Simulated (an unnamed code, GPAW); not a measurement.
# Polarisability and absorbance of two-dimensional HfS2 (model structure), part 2 of 2

Aim: how much light one layer of HfS2 (model structure) absorbs, and at which energies. The cell was made here by substitution or stacking, whether or not such a phase is known. The cell is first relaxed with the unnamed code.

GPAW 26.7.0; DFT, revPBE, plane-wave PAW (GPAW data sets), scalar-relativistic, RPA, optical limit.

So far: Set-up; Relaxation.

## Step 3: Ground state

The self-consistent density comes first; it also tells whether there is a gap, which decides the occupations and the need for a Drude term.

This step: DFT, revPBE, plane-wave PAW (GPAW data sets), scalar-relativistic, ground state (GPAW 26.7.0).

The cell differs from the one that the last finished run ended in (c 29.703 → 18.848 Å).

The input, gs.py:

```python
from ase import Atoms
from ase.dft.bandgap import bandgap
from gpaw import GPAW, PW, FermiDirac

atoms = Atoms(['Hf', 'S', 'S'],
              cell=[[3.680480265579, 0.000000003001, 0.000000000000],
                    [-1.840240135388, 3.187389406618, 0.000000000000],
                    [0.000000000000, 0.000000000000, 18.847500000000]],
              scaled_positions=[[0.000000000000, 0.000000000000, 0.500000000000],
                                [0.333333333333, 0.666666666667, 0.423266946100],
                                [0.666666666667, 0.333333333333, 0.576733053900]],
              pbc=[True, True, False])
atoms.calc = GPAW(mode=PW(450), xc='revPBE', kpts={'size': (7, 7, 1), 'gamma': True},
                  occupations=FermiDirac(0.05), maxiter=150, txt='gs.txt')
print('energy (eV)', atoms.get_potential_energy())
print('Fermi level (eV)', atoms.calc.get_fermi_level())
print('valence electrons', atoms.calc.get_number_of_electrons())
print('gap (eV)', bandgap(atoms.calc, output=None)[0])
print('direct gap (eV)', bandgap(atoms.calc, direct=True, output=None)[0])
atoms.calc.write('gs.gpw')
```

Launch:

```sh
$ OMP_NUM_THREADS=1 python gs.py
```

Numbers of over 12 decimals in the logs are rounded to 6 here.

Log:

```text
__  _  _
 | _ |_)|_||  |
 |__||  | ||/\| - 26.7.0

Versions:
  Python: 3.12.14
  ASE:    3.29.0
  Numpy:  2.5.5
  Scipy:  1.18.1
  Libxc:  7.0.0

Input parameters:
  mode=PW(ecut=450.000000),
  kpts=MonkhorstPack(size=(7, 7, 1), gamma=True),
  maxiter=150,
  occupations=Occupations(name='fermi-dirac', width=0.05, fixmagmom=False),
  xc=XC(name='revPBE')

Diagonalizing LCAO Hamiltonian
Converting LCAO to pw mode

            S

       Hf

Atoms  # Å, Bohr magnetons
|   | symbol |         x |        y |         z |    initial magnetic moments |
| 0 |     Hf |  0.000000 | 0.000000 |  9.423750 | ( 0.0000,  0.0000,  0.0000) |
| 1 |      S | -0.000000 | 2.124926 |  7.977524 | ( 0.0000,  0.0000,  0.0000) |
| 2 |      S |  1.840240 | 1.062463 | 10.869976 | ( 0.0000,  0.0000,  0.0000) |

Unit cell  # Å
| periodic |         x |        y |         z |   lengths |     angles |
|      yes |  3.680480 | 0.000000 |  0.000000 |  3.680480 |  90.000000 |
|      yes | -1.840240 | 3.187389 |  0.000000 |  3.680480 |  90.000000 |
|       no |  0.000000 | 0.000000 | 18.847500 | 18.847500 | 120.000000 |

Number of symmetries: 12
Symmetry operations  # r_c * U_cc + t_c -> r_c
|    | kind |            matrix            |
|  0 |  σ   |  1, 1, 0,  0,-1, 0,  0, 0, 1 |
|  1 |  S6  |  1, 1, 0, -1, 0, 0,  0, 0,-1 |
|  2 |  E   |  1, 0, 0,  0, 1, 0,  0, 0, 1 |
|  3 |  C2  |  1, 0, 0, -1,-1, 0,  0, 0,-1 |
|  4 |  C2  |  0, 1, 0,  1, 0, 0,  0, 0,-1 |
|  5 |  C3  |  0, 1, 0, -1,-1, 0,  0, 0, 1 |
|  6 |  S6  |  0,-1, 0,  1, 1, 0,  0, 0,-1 |
|  7 |  σ   |  0,-1, 0, -1, 0, 0,  0, 0, 1 |
|  8 |  σ   | -1, 0, 0,  1, 1, 0,  0, 0, 1 |
|  9 |  i   | -1, 0, 0,  0,-1, 0,  0, 0,-1 |
| 10 |  C3  | -1,-1, 0,  1, 0, 0,  0, 0, 1 |
| 11 |  C2  | -1,-1, 0,  0, 1, 0,  0, 0,-1 |

BZ-sampling:
  Number of BZ points: 49
  Number of IBZ points: 8

  Monkhorst-Pack size: [7, 7, 1]
  Monkhorst-Pack shift: [0, 0, 0]

K-points  # in reciprocal-cell coordinates
|   |                                coordinates |     weight |
| 0 | (  0.00000000,   0.00000000,   0.00000000) | 0.02040816 |
| 1 | (  0.14285714,   0.00000000,   0.00000000) | 0.12244898 |
| 2 | (  0.28571429,  -0.14285714,   0.00000000) | 0.12244898 |
| 3 | (  0.28571429,   0.00000000,   0.00000000) | 0.12244898 |
| 4 | (  0.42857143,  -0.14285714,   0.00000000) | 0.24489796 |
| 5 | (  0.42857143,   0.00000000,   0.00000000) | 0.12244898 |
| 6 | (  0.42857143,   0.28571429,   0.00000000) | 0.12244898 |
| 7 | (  0.42857143,   0.42857143,   0.00000000) | 0.12244898 |

Plane wave coefficients: 4811
Cutoff: 450.000000 eV

Spin-components: 1 (collinear spins)
Bands:           19
Projectors:      16
Spin-degeneracy: 2
Datatype:        complex128

Parallelization:
  kpt:    1
  domain: 1
  band:   1

Density:
  Valence electrons: 24.0
  Components: 1
  Grid points: [20 20 96]
  Charge: 0.0  # |e|

Potential:
  Grid points: [20 20 96]

species:
  Hf:
    name:    Hafnium
    id:
    Z:       72.0
    valence: 12
    core:    60
    charge:  0.0  # [|e|]
    compensation charges:
      type: gauss
      rc: 0.41  # [Å]
      lmax: 2
    cutoffs:
      filter: 2.36  # [Å]
      core: 4.02  # [Å]
    projectors
    | kind |    occ | energy [eV] | rcut [Å] |
    |   5s |  2.000 |     -66.818 |    1.397 |
    |   6s |  2.000 |      -5.050 |    1.397 |
    |   5p |  6.000 |     -35.584 |    1.307 |
    |   6p |  0.000 |      -1.383 |    1.307 |
    |   5d |  2.000 |      -2.651 |    1.334 |
    |    d |        |      24.560 |    1.334 |

    Using partial waves for Hf as LCAO basis

  S:
    name:    Sulfur
    id:
    Z:       16.0
    valence: 6
    core:    10
    charge:  0.0  # [|e|]
    compensation charges:
      type: gauss
      rc: 0.24  # [Å]
      lmax: 2
    cutoffs:
      filter: 1.77  # [Å]
      core: 1.66  # [Å]
    projectors
    | kind |    occ | energy [eV] | rcut [Å] |
    |   3s |  2.000 |     -17.230 |    0.974 |
    |   3p |  4.000 |      -6.978 |    0.979 |
    |    s |        |       9.981 |    0.974 |
    |    p |        |      20.234 |    0.979 |
    |    d |        |       0.000 |    0.900 |

    Using partial waves for S as LCAO basis

Reference energy: -431616.054401  # eV

eigensolver:
  PPCG
  Converge bands: occupied
  niter=2

density mixing:
  MSR1-Mixer
  Pratt-step length: 0.05
  Maximum mixing coefficient: 0.75
  Old densities: 10
  SVD Regularization: 0.005
  Good broyden scale: 1.0
  Trust region scale: 1.0
  Backstep threshold: 4.0
  History deletion threshold: 6.0
  Fourier metric: weight=20.0, sigma=0.015

occupation numbers:
  Fermi-Dirac:
    width: 0.0500  # eV

poisson solver:
  ecut: 3600.000000  # eV

xc functional:
  name: revPBE with 2 nearest neighbor stencil

convergence criteria:
- Maximum [total energy] change in last 3 cyles: 0.0005 eV / valence electron
- Maximum integral of absolute [dens]ity change: 0.0001 electrons / valence electron
- Maximum integral of absolute [eigenst]ate change: 4e-08 eV^2 / valence electron
maximum number of iterations: 150

SCF iterations
|iter     |      energy | eigst |  dens |
|iter:   1||  -20.476567 | -0.08 |       |
|iter:   2||  -20.272833 | -1.55 | -1.00 |
|iter:   3||  -19.610220 | -1.03 | -1.05 |
|iter:   4||  -19.612186 | -2.17 | -1.54 |
|iter:   5||  -19.615987c| -2.92 | -1.82 |
|iter:   6||  -19.615088c| -3.17 | -2.07 |
|iter:   7||  -19.615126c| -4.12 | -3.25 |
|iter:   8||  -19.615132c| -4.64 | -3.61 |
|iter:   9||  -19.615133c| -5.16 | -4.38c|
|iter:  10||  -19.615133c| -5.60 | -5.05c|
|iter:  11||  -19.615133c| -6.09 | -5.44c|
|iter:  12||  -19.615133c| -6.54 | -5.88c|
|iter:  13||  -19.615133c| -7.03 | -6.32c|
|iter:  14||  -19.615133c| -7.45c| -6.59c|

Converged in 14 steps
Energy contributions relative to reference atoms: (reference = -431616.054401)

Energy contributions:
  Kinetic:          17.448504
  Coulomb:         -20.754975
  Zero:             -0.299967
  External:          0.000000
  Xc:              -16.008695
  Entropy:          -0.000000
  Spinorbit:         0.000000
  ----------------------------
  Free energy:     -19.615133
  Extrapolated:    -19.615133

dipole moment: (-6.682676, -11.574735, -0.000075)  # |e|*Ang

Fermi level: -2.181
Eigenvalues  # (at kpt = [0.000, 0.000, 0.000])
| band index |      eig [eV] | occ [0-2] |
|          0 |       -64.852 |     2.000 |
|        ... |               |           |
|          4 |       -15.511 |     2.000 |
|          5 |       -14.180 |     2.000 |
|          6 |        -6.717 |     2.000 |
|          7 |        -5.403 |     2.000 |
|          8 |        -5.403 |     2.000 |
|          9 |        -3.621 |     2.000 |
|         10 |        -2.880 |     2.000 |
|         11 |        -2.880 |     2.000 |
|         12 |        -0.749 |     0.000 |
|         13 |        -0.749 |     0.000 |
|         14 |         0.006 |     0.000 |
|         15 |         2.477 |     0.000 |
|         16 |         2.804 |     0.000 |
|         17 |         2.804 |     0.000 |
|         18 |         3.212 |     0.000 |

Gap: 1.453 eV
Transition (v -> c):
  (s=0, k=0, n=11, [0.00, 0.00, 0.00]) -> (s=0, k=5, n=12, [0.43, 0.00, 0.00])
Direct/indirect transitions are different
Direct gap: 2.131 eV
Transition at: (s=0, k=0, n=11, [0.00, 0.00, 0.00])
vacuum-level: 3.526  # V

--- standard output ---
energy (eV) -19.615133
Fermi level (eV) -2.181241
valence electrons 24.0
gap (eV) 1.452665
direct gap (eV) 2.130502
```

Hardware: 1 thread of Intel Xeon Platinum 8488C (Sapphire Rapids), shared host.

Read-outs, printed or worked out from the files:

| Quantity | Value |
| --- | --- |
| energy | -19.62 eV |
| Fermi energy | -2.181 eV |
| gap on the k-mesh | 1.453 eV |
| direct gap on the mesh | 2.131 eV |
| electrons | 24 |

There is a gap, 1.45 eV on this mesh (points off the mesh can give less), so no carriers' term is needed.

## Step 4: Bands for the response

At the fixed density, many empty bands are solved on the mesh of the response, since the spectrum sums over them.

This step: DFT, revPBE, plane-wave PAW (GPAW data sets), scalar-relativistic, bands at fixed density (GPAW 26.7.0).

The input, nscf.py:

```python
from ase.dft.bandgap import bandgap
from gpaw import GPAW, FermiDirac

calc = GPAW('gs.gpw').fixed_density(kpts={'size': (18, 18, 1), 'gamma': True}, nbands=55, convergence={'bands': 49},
                                    occupations=FermiDirac(0.001), txt='nscf.txt')
print('gap (eV)', bandgap(calc, output=None)[0])
print('direct gap (eV)', bandgap(calc, direct=True, output=None)[0])
print('top band over the Fermi level (eV)', min(calc.get_eigenvalues(kpt=k)[48] for k in range(len(calc.get_ibz_k_points()))) - calc.get_fermi_level())
calc.write('full.gpw', mode='all')
```

Launch:

```sh
$ OMP_NUM_THREADS=1 python nscf.py
```

Log:

```text
Diagonalizing LCAO Hamiltonian
Converting LCAO to pw mode
convergence criteria:
- Maximum integral of absolute [eigenst]ate change: 4e-08 eV^2 / valence electron
maximum number of iterations: 150

SCF iterations
|iter     |      energy | eigst |  dens |
|iter:   1||             | +3.47 |       |
|iter:   2||             | +2.11 |       |
|iter:   3||             | +1.20 |       |
|iter:   4||             | +0.06 |       |
|iter:   5||             | -0.82 |       |
|iter:   6||             | -1.69 |       |
|iter:   7||             | -2.40 |       |
|iter:   8||             | -3.16 |       |
|iter:   9||             | -3.79 |       |
|iter:  10||             | -4.49 |       |
|iter:  11||             | -5.08 |       |
|iter:  12||             | -5.76 |       |
|iter:  13||             | -6.32 |       |
|iter:  14||             | -6.90 |       |
|iter:  15||             | -7.29 |       |
|iter:  16||             | -7.66c|       |
SCF steps: 16
  __  _  _
 | _ |_)|_||  |
 |__||  | ||/\| - 26.7.0

Versions:
  Python: 3.12.14
  ASE:    3.29.0
  Numpy:  2.5.5
  Scipy:  1.18.1
  Libxc:  7.0.0

Input parameters:
  mode=PW(ecut=450.000000),
  convergence={'bands': 49},
  gpts=array([20, 20, 96]),
  kpts=MonkhorstPack(size=(18, 18, 1), gamma=True),
  maxiter=150,
  nbands=55,
  occupations=Occupations(name='fermi-dirac', width=0.001, fixmagmom=False),
  parallel={},
  xc=XC(name='revPBE')

--- standard output ---
gap (eV) 1.421955
direct gap (eV) 2.130502
top band over the Fermi level (eV) 17.499829
```

Hardware: 1 thread.

Numbers from this step:

- gap on the k-mesh: 1.422 eV

## Step 5: Dielectric function, RPA

Transitions between filled and empty bands, summed over the zone, give the optical response, so mesh, band count and broadening shape it.

The induced potential is part of this response.

This step: DFT, revPBE, plane-wave PAW (GPAW data sets), scalar-relativistic, RPA, optical limit (GPAW 26.7.0).

The input, df.py:

```python
from gpaw.response.df import DielectricFunction

df = DielectricFunction('full.gpw', frequencies={'type': 'nonlinear', 'domega0': 0.03, 'omega2': 8},
                        ecut=50,
                        eta=0.1,
                        nbands=49,
                        truncation='2D',
                        txt='df.txt')
for direction in ['x', 'z']:
    df.get_polarizability(xc='RPA', direction=direction, filename=f'df_{direction}.csv')
```

Launch:

```sh
$ OMP_NUM_THREADS=1 python df.py
```

Log:

```text
Using integrator: PointIntegrator
NonLinearFrequencyDescriptor(from 0.000 to 83.625 eV, 524 points)
Nonperiodic BCs:  [False False  True]
Using integrator: PointIntegrator
NonLinearFrequencyDescriptor(from 0.000 to 83.625 eV, 524 points)
Nonperiodic BCs:  [False False  True]

Calculating chi0 body with:
    Ground state adapter containing:
    Number of spins: 1
    Number of kpoints: 324
    Number of irreducible kpoints: 37
    Number of completely occupied states: 12
    Number of partially occupied states: 12

    Linear response parametrization:
    q_c: [0.0, 0.0, 0.0]
    Number of frequency points: 524
    Planewave cutoff: 50.0
    Number of bands: 49
    Number of planewaves: 177
    Broadening (eta): 0.1

Integrating chi0 body.

Symmetries of q_c:
    Direct symmetries (Uq -> q): 12
    Indirect symmetries (TUq -> q): 0
In total 12 allowed symmetries.

37 groups of equivalent kpoints. 88.580247% reduction.

Integral kind: spectral function

Calculating chi0 optical extensions with:
    Ground state adapter containing:
    Number of spins: 1
    Number of kpoints: 324
    Number of irreducible kpoints: 37
    Number of completely occupied states: 12
    Number of partially occupied states: 12

    Linear response parametrization:
    Number of frequency points: 524
    Planewave cutoff: 50.0
    Number of bands: 49
    Number of planewaves: 177
    Broadening (eta): 0.1
Integrating chi0 head and wings.

Symmetries of q_c:
    Direct symmetries (Uq -> q): 12
    Indirect symmetries (TUq -> q): 0
In total 12 allowed symmetries.

37 groups of equivalent kpoints. 88.580247% reduction.

Integral kind: spectral function wings
```

This step gave:

```
static polarisability along x : 3.403 Å
strongest absorbance peak     : 6.194 eV
peak absorbance               : 14.13 %
```

Some rows of df_x.csv (energy; Re and Im without local fields; Re and Im with them):

```text
0.000000, 3.878296, -0.000000, 3.402934, -0.000000
0.460735, 3.947667, 0.031142, 3.460603, 0.025855
0.943989, 4.198815, 0.077642, 3.668343, 0.063945
1.451455, 4.811830, 0.185392, 4.168682, 0.149747
1.984998, 6.724121, 0.851025, 5.676760, 0.649870
2.546682, 5.879375, 8.690602, 5.868995, 6.599750
3.138794, -0.558240, 2.601575, -0.538669, 2.569706
3.763875, 0.824114, 1.212966, 0.629000, 1.191852
4.424758, 2.404052, 1.671477, 2.059348, 1.488167
5.124608, 3.565362, 3.315469, 3.141994, 2.699338
5.866977, 1.204171, 3.729816, 1.271440, 3.096086
6.655862, -0.323406, 3.360908, -0.155166, 3.181582
7.495775, -0.969071, 2.086344, -0.989197, 2.059298
8.391833, -0.566287, 1.773750, -0.663474, 1.655145
9.349861, -0.664450, 1.663898, -0.809135, 1.467358
10.376517, -1.188704, 1.304039, -1.232785, 1.099722
11.479449, -0.633753, 0.859850, -0.737775, 0.495978
12.667487, -0.647604, 0.865186, -0.483460, 0.564588
13.950874, -0.929833, 0.822168, -0.459346, 0.668251
15.341572, -0.869923, 0.513616, -0.467555, 0.568408
16.853625, -0.675169, 0.251831, -0.470835, 0.314932
```

The absorbance of the free sheet, E ∥ x has structure finer than the step of the table below, so its rows give means over 1 eV, whole bins alone (the curve runs from 0 to 17.5 eV). Peaks (eV: height): 2.9: 13.0, 3.4: 6.21, 6.2: 14.1, 9.8: 9.88, 13.3: 5.81.

Values under the direct gap are tails of Lorentzian lines. Table of absorbance of the free sheet, E ∥ x by photon energy; means over each step:

```csv
photon energy (eV),"absorbance of the free sheet, E ∥ x (%)"
1,0.0564
2,2.06
3,8.10
4,3.52
5,7.15
6,12.2
7,11.7
8,8.78
9,8.78
10,8.15
11,4.60
12,4.17
13,4.97
14,5.35
15,4.90
16,4.47
```

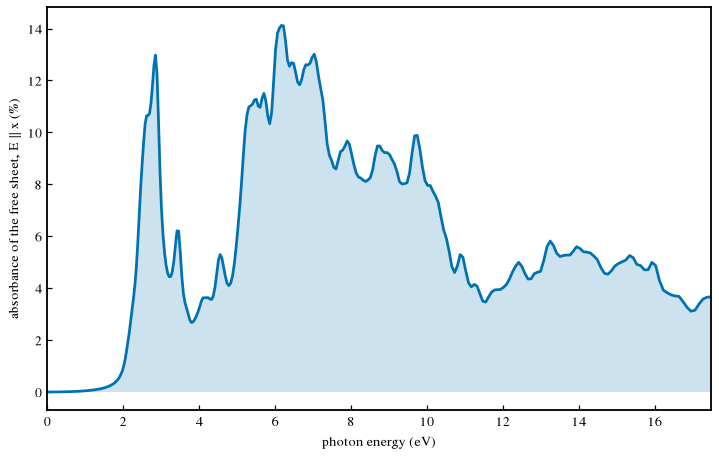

Absorbance of the free sheet, E ∥ x, plotted against photon energy.

The Im polarisability per area has structure finer than the step of the table below, so its rows give means over 1 eV, whole bins alone (the curve runs from 0 to 17.5 eV). Peaks (eV: height): E ∥ x 2.9: 8.24, 6.2: 4.21; E ∥ z 12.2: 0.300, 15.1: 0.337, 17.1: 0.437.

Values under the direct gap are tails of Lorentzian lines. Table of Im polarisability per area by photon energy; means over each step:

```csv
photon energy (eV),E ∥ x (Å),E ∥ z (Å)
1,0.0782,2.9e-4
2,1.50,8.0e-4
3,4.87,0.00323
4,1.44,0.0102
5,2.41,0.0102
6,3.67,0.0344
7,3.02,0.0446
8,1.90,0.0486
9,1.69,0.0599
10,1.41,0.0804
11,0.693,0.134
12,0.569,0.241
13,0.632,0.218
14,0.635,0.190
15,0.540,0.271
16,0.461,0.325
```

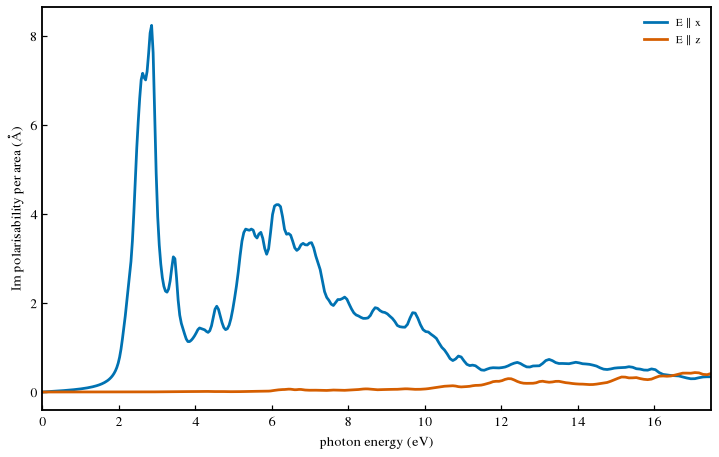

Im polarisability per area, plotted against photon energy.

Table of Re polarisability per area by photon energy:

```csv
photon energy (eV),E ∥ x (Å),E ∥ z (Å)
0,3.40,0.331
1,3.71,0.333
2,5.76,0.337
3,-1.80,0.345
4,1.43,0.354
5,2.96,0.366
6,1.57,0.404
7,-0.573,0.375
8,-0.887,0.409
9,-0.813,0.422
10,-1.11,0.470
11,-0.978,0.478
12,-0.506,0.501
13,-0.370,0.451
14,-0.475,0.422
15,-0.444,0.561
16,-0.541,0.542
17,-0.429,0.495
```

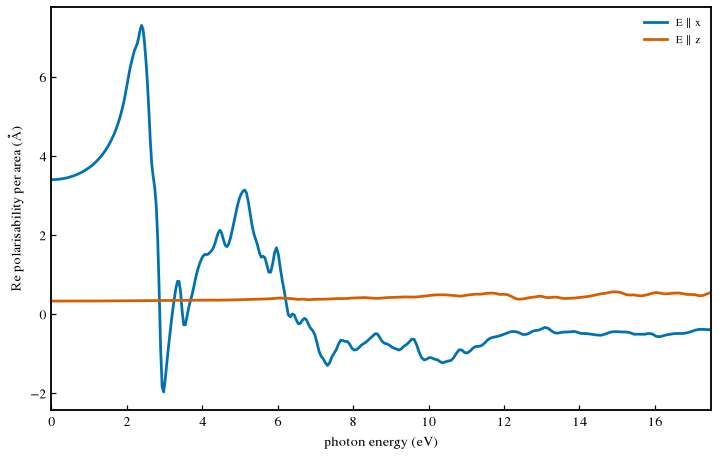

Re polarisability per area against photon energy.

## Step 6: Summary of results

| Property | Result |
| --- | --- |
| static polarisability along x | 3.40 Å |
| strongest absorbance peak | 6.19 eV |
| peak absorbance | 14.1 % |

**Reading.** At this level (revPBE, RPA) the HfS2 sheet has a static in-plane polarisability of 3.40 Å and absorbs 3.3 % of green light at normal incidence. In the base run the highest peak of the absorbance is 14.1 % of normally incident light, at 6.19 eV (E ∥ x, up to 17 eV). On the mesh the gap is 1.42 eV and the least direct gap 2.13 eV, so on this mesh the band edges lie at different points. Excitons and phonon-assisted transitions are missing; revPBE gaps are as a rule too small, which pulls the onset down and the polarisability up. Spin-orbit coupling is left out although heavy atoms are present. The sum runs over mesh points, so small or evenly spaced maxima can still be ripples of the mesh. The curves end at 17 eV, about where the summed bands run out. GPAW gives the polarisability directly, with the Coulomb interaction cut off across the sheet. In this version of GPAW the matrix elements of the optical limit are incomplete, which can lower ε − 1 by up to a tenth where first-row anions or d states rule, and shift it by more in d metals.

[Machine, clock and banner lines and Python warnings are left out of the logs.]

[Logs are printed without paths, hosts, clocks, repeated set-up lines and the standing remarks that a program may print on its own settings, such as how far it seeks lower states.]

[Hosts, paths, dates, database ids (printed as entryN), source tags and the programs' standing remarks are cut or masked in the printed files.]
